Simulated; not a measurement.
# Sn: energy and stress against strain, part 2 of 2

Aim: for Sn, strain the cell along the Voigt pattern (1, 1, 0, 0, 0, 0).

DFT PBEsol+D3(BJ), scalar-relativistic, plane waves, PAW. The steps go on from the part before.

## Step 10: Point ε = -0.1125

File input.yaml:

```yaml
crystal:
  lattice:
    - [-1.5323033625, 1.5757979625, 2.338342]
    - [1.5323033625, -1.5757979625, 2.338342]
    - [1.5323033625, 1.5757979625, -2.338342]
  atoms:
    - { symbol: Sn, position: [0.0, 0.0, 0.0] }
basis:
  ecutwfc: 420
kpoints:
  mp_grid: { grid: [20, 20, 20] }
hamiltonian:
  xc: pbesol
  dispersion: d3bj
scf:
  occupations: { method: gaussian, width: 0.15 }
output:
  forces: true
  stress: true
  eigenvalues: true
```

On the command line:

```bash
$ dft run input.yaml --threads 1 --pin off --max-ram 2560MiB --backend cpu --events-out ev --progress --plain --runs-dir out
```

The program printed, cut to the lines that bear on the results:

```text
Warning: RAYON_NUM_THREADS=1 ignored (pool sized by the plan → 1); use --threads N
[...]
Pseudopotentials: kind: paw
Pseudopotential: Sn, paw, valence charge 14, recommended cutoff 420 eV (normal), Sn.paw
Functional definition: PBEsol
[...]
Crystal: 1 atoms, lattice volume = 22.585 Å³
Basis set: ecut = 420 eV, 451 PW (Γ), exchange–correlation on 48×48×48 points (8 copies of the dense FFT grid, shifted against one another)
Bands: 11, of which v1, the nominal top of the filled ones, is band 7 counted from 1 (6 counted from 0)
Symmetry: 8 space group operations
Space group: Immm (ITA 71), of the structure as read, at distance tolerance 2.8e-5 Å
k-points: 1166 of 8000
[...]
SCF iter   1: F=—  HF=-5950.095520 eV  |F-HF|=—  |Δ(HF+E_count)|=         —  Δρ=3.23e-3  dr2=1.10e-3  ethr=1.77e-3  ⟨swp⟩=5.0  Hψ=74556  notcnv=0
[...]
SCF iter   6: F=-5950.094545 eV  HF=-5950.094545 eV  |F-HF|=8.64e-8  |Δ(HF+E_count)|=   7.39e-7  Δρ=2.05e-5  dr2=6.54e-8  ethr=7.14e-10  ⟨swp⟩=4.6  Hψ=54576  notcnv=0
[...]
SCF converged after 6 iterations
Free energy (F): -5950.094545 eV
[...]
E sigma→0 (E₀):  -5950.092034 eV
Entropy (-TS):   -0.005022 eV (-5.022 meV/atom)
Fermi energy:    13.790070 eV
[...]
--- Forces (eV/Å), atoms counted from 1 ---
  atom   1  Sn     0.00000000     0.00000000     0.00000000
[...]
--- Stress (GPa, compression-positive) ---
       10.572827      -0.000000      -0.000000
       -0.000000       8.399535       0.000000
       -0.000000       0.000000       9.239682
  P = ⅓ Tr σ = 9.4040 GPa (94.040 kbar)
--- Band table (eV; the first three rows and the last of 1166) ---
  k-point 0: bands = ["-7.9323", "-7.8602", "-7.8345", "-7.7688", "-7.6946", "1.1098", "22.5795", "23.0597", "23.4629", "24.6724", "26.5217"]
[...]
```

It took 33 s on 1 thread of Intel Xeon at 2.50GHz (Skylake/Cascade Lake), shared host; peak memory 0.59 GiB.

## Step 11: ε = 0.0750

File input.yaml:

```yaml
crystal:
  lattice:
    - [-1.856029425, 1.908713025, 2.338342]
    - [1.856029425, -1.908713025, 2.338342]
    - [1.856029425, 1.908713025, -2.338342]
  atoms:
    - { symbol: Sn, position: [0.0, 0.0, 0.0] }
basis:
  ecutwfc: 420
kpoints:
  mp_grid: { grid: [20, 20, 20] }
hamiltonian:
  xc: pbesol
  dispersion: d3bj
scf:
  occupations: { method: gaussian, width: 0.15 }
output:
  forces: true
  stress: true
  eigenvalues: true
  write_density: true
  write_potential: true
  elf: true
  volumetric_format: npy
```

On the command line:

```bash
$ dft run input.yaml --threads 1 --pin off --max-ram 2560MiB --backend cpu --events-out ev --progress --plain --runs-dir out
```

The program printed, cut to the lines that bear on the results:

```text
[...]
SCF converged after 6 iterations
Free energy (F): -5949.947756 eV
[...]
E sigma→0 (E₀):  -5949.944113 eV
Entropy (-TS):   -0.007286 eV (-7.286 meV/atom)
Fermi energy:    8.070249 eV
[...]
--- Forces (eV/Å), atoms counted from 1 ---
  atom   1  Sn     0.00000000     0.00000000     0.00000000
[...]
--- Stress (GPa, compression-positive) ---
       -6.889559       0.000000       0.000000
        0.000000      -7.219198       0.000000
        0.000000       0.000000      -6.462700
  P = ⅓ Tr σ = -6.8572 GPa (-68.572 kbar)
--- Band table (eV; the first three rows and the last of 1166) ---
  k-point 0: bands = ["-13.3778", "-13.3688", "-13.3485", "-13.3376", "-13.3003", "-1.7761", "14.1218", "14.1304", "14.4898", "18.4430", "18.5944"]
[...]
```

Run time: 53 s. Hardware: 1 thread of Intel Xeon at 2.50GHz (Skylake/Cascade Lake), shared host; peak memory 0.67 GiB.

The maps below are laid out on this run's own conventional cell (a, b, c = 3.712, 3.817, 4.677 Å).

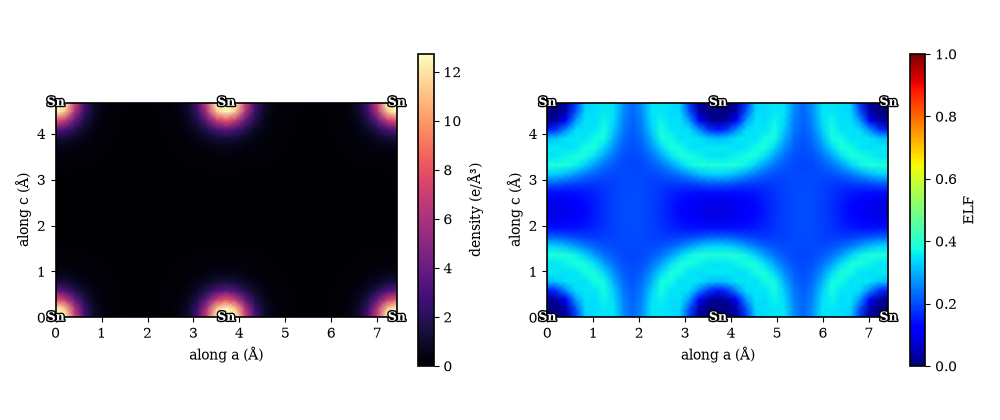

Density (left) and ELF (right) in a lattice plane of the grid's cell (edges 3.71 and 4.68 Å, at 0.000 of the third edge), which holds Sn. Only atoms in the plane are labelled; the density scale stops at 12.73 e/Å³. Both are smooth fields of the valence electrons: close to the nuclei they are not physical.

## Step 12: Point ε = -0.0375

input.yaml: that of step 11 with these lines changed.

```diff
@@ -2,5 +2,5 @@
   lattice:
-    - [-1.856029425, 1.908713025, 2.338342]
-    - [1.856029425, -1.908713025, 2.338342]
-    - [1.856029425, 1.908713025, -2.338342]
+    - [-1.6617937875, 1.7089639875, 2.338342]
+    - [1.6617937875, -1.7089639875, 2.338342]
+    - [1.6617937875, 1.7089639875, -2.338342]
   atoms:
```

On the command line:

```bash
$ dft run input.yaml --threads 1 --pin off --max-ram 2560MiB --backend cpu --events-out ev --progress --plain --runs-dir out
```

The program printed, cut to the lines that bear on the results:

```text
[...]
SCF converged after 6 iterations
Free energy (F): -5950.155569 eV
[...]
E sigma→0 (E₀):  -5950.152132 eV
Entropy (-TS):   -0.006876 eV (-6.876 meV/atom)
Fermi energy:    11.122190 eV
[...]
--- Forces (eV/Å), atoms counted from 1 ---
  atom   1  Sn     0.00000000     0.00000000     0.00000000
[...]
--- Stress (GPa, compression-positive) ---
       -2.151563       0.000000       0.000000
        0.000000      -2.971539       0.000000
        0.000000       0.000000      -2.593655
  P = ⅓ Tr σ = -2.5723 GPa (-25.723 kbar)
--- Band table (eV; the first three rows and the last of 1166) ---
  k-point 0: bands = ["-10.4024", "-10.3861", "-10.3839", "-10.3124", "-10.2972", "-0.2258", "18.6645", "18.9063", "19.3151", "21.7805", "22.6812"]
[...]
```

Run time: 48 s. Hardware: 1 thread of Intel Xeon at 2.50GHz (Skylake/Cascade Lake), shared host; peak memory 0.61 GiB.

Axes a, b and c in the maps are those of this run's conventional cell (a, b, c = 3.324, 3.418, 4.677 Å).

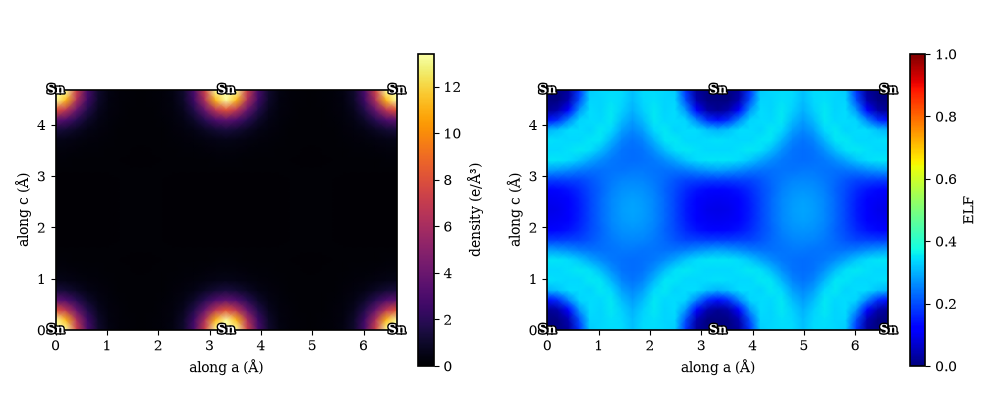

Density (left) and ELF (right) in a lattice plane of the grid's cell (edges 3.32 and 4.68 Å, at 0.000 of the third edge), which holds Sn. Only atoms in the plane are labelled; the density scale stops at 13.40 e/Å³. Both are smooth fields of the valence electrons: close to the nuclei they are not physical.

## Step 13: Point ε = 0.1312

File input.yaml:

```yaml
crystal:
  lattice:
    - [-1.9530609168, 2.0084987664, 2.338342]
    - [1.9530609168, -2.0084987664, 2.338342]
    - [1.9530609168, 2.0084987664, -2.338342]
  atoms:
    - { symbol: Sn, position: [0.0, 0.0, 0.0] }
basis:
  ecutwfc: 420
kpoints:
  mp_grid: { grid: [20, 20, 20] }
hamiltonian:
  xc: pbesol
  dispersion: d3bj
scf:
  occupations: { method: gaussian, width: 0.15 }
output:
  forces: true
  stress: true
  eigenvalues: true
```

On the command line:

```bash
$ dft run input.yaml --threads 1 --pin off --max-ram 2560MiB --backend cpu --events-out ev --progress --plain --runs-dir out
```

The program printed, cut to the lines that bear on the results:

```text
Warning: RAYON_NUM_THREADS=1 ignored (pool sized by the plan → 1); use --threads N
[...]
[... 3 set-up lines as earlier in the session ...]
[...]
Crystal: 1 atoms, lattice volume = 36.691 Å³
Basis set: ecut = 420 eV, 715 PW (Γ), exchange–correlation on 50×50×50 points (8 copies of the dense FFT grid, shifted against one another)
Bands: 11, of which v1, the nominal top of the filled ones, is band 7 counted from 1 (6 counted from 0)
[... 1 set-up line as earlier in the session ...]
Space group: Immm (ITA 71), of the structure as read, at distance tolerance 3.3e-5 Å
k-points: 1166 of 8000
[...]
SCF iter   1: F=—  HF=-5949.806834 eV  |F-HF|=—  |Δ(HF+E_count)|=         —  Δρ=2.18e-3  dr2=7.73e-4  ethr=1.77e-3  ⟨swp⟩=5.0  Hψ=75596  notcnv=0
[...]
SCF iter   6: F=-5949.805923 eV  HF=-5949.805923 eV  |F-HF|=1.74e-8  |Δ(HF+E_count)|=   8.37e-8  Δρ=5.88e-6  dr2=2.01e-8  ethr=7.14e-10  ⟨swp⟩=6.7  Hψ=61153  notcnv=0
WARN: dispersion: an atom stands within reach of a switch of its C6 between two reference coordination numbers of its element: through that C6 alone, e_disp changes by 0.025 eV or more while the distances to its neighbours run over a stretch of 0.05 Å that contains this geometry (sites [...]
SCF converged after 6 iterations
Free energy (F): -5949.805923 eV
[...]
E sigma→0 (E₀):  -5949.802090 eV
Entropy (-TS):   -0.007666 eV (-7.666 meV/atom)
Fermi energy:    6.882437 eV
[...]
--- Forces (eV/Å), atoms counted from 1 ---
  atom   1  Sn     0.00000000     0.00000000     0.00000000
[...]
--- Stress (GPa, compression-positive) ---
       -8.773899       0.000000       0.000000
        0.000000      -8.756675       0.000000
        0.000000       0.000000      -7.815007
  P = ⅓ Tr σ = -8.4485 GPa (-84.485 kbar)
--- Band table (eV; the first three rows and the last of 1166) ---
  k-point 0: bands = ["-14.5799", "-14.5737", "-14.5662", "-14.5450", "-14.5195", "-2.4062", "12.2545", "12.2976", "12.5597", "16.8261", "17.0043"]
[...]
```

Wall time 46 s (1 thread of Intel Xeon at 2.50GHz (Skylake/Cascade Lake), shared host); peak memory 0.72 GiB.

## Step 14: Results of the scan

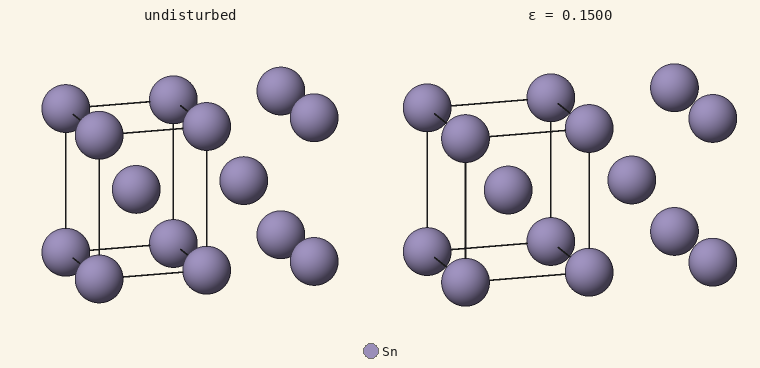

The undisturbed cell and the costliest point of the scan, at one scale, with neighbouring cells.

Collected from the runs (energy zero: the undisturbed cell):

```tsv
ε	ΔE (meV/atom)	stress on the pattern (GPa)	pressure (GPa)
-0.1500	177.7	-41.89	20.3
-0.1125	5.6	-18.97	9.4
-0.0750	-61.2	-4.11	2.1
-0.0375	-55.5	5.12	-2.6
0.0000	0.0	11.41	-5.7
0.0375	93.3	14.86	-7.3
0.0750	152.4	14.11	-6.9
0.1125	247.7	7.27	-3.3
0.1312	294.2	17.53	-8.4
0.1500	369.5	20.59	-10.0
```

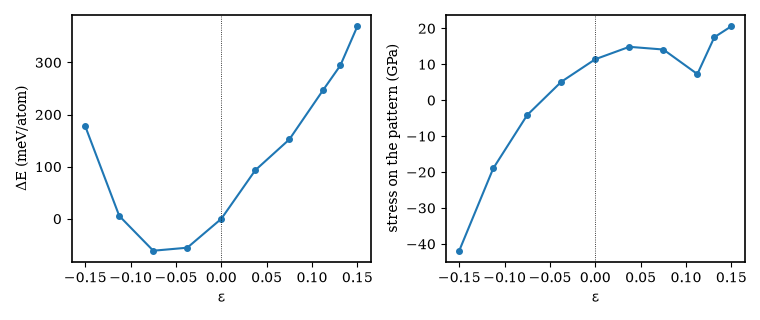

ΔE and stress on the pattern along the scan.

## Step 15: Summary of results

The summary covers parts 1 to 2.

| quantity | value |
| --- | --- |
| slope of the stress at ε = 0, over ±0.0375 | 130 GPa |

In words: From the stress slope, C11 + C22 + 2 C12 is about 130 GPa with the ions clamped. The step is wide, so higher orders mix in. The reference stands under -5.7 GPa, so this is no zero-stress constant. The energy drops below the reference, by 61.2 meV/atom at ε = -0.0750; the cell was taken as given and not relaxed at this level. Near these geometries the D3 coefficients change with coordination, as the log warns; steps in energy, slope or pressure can stem from that.
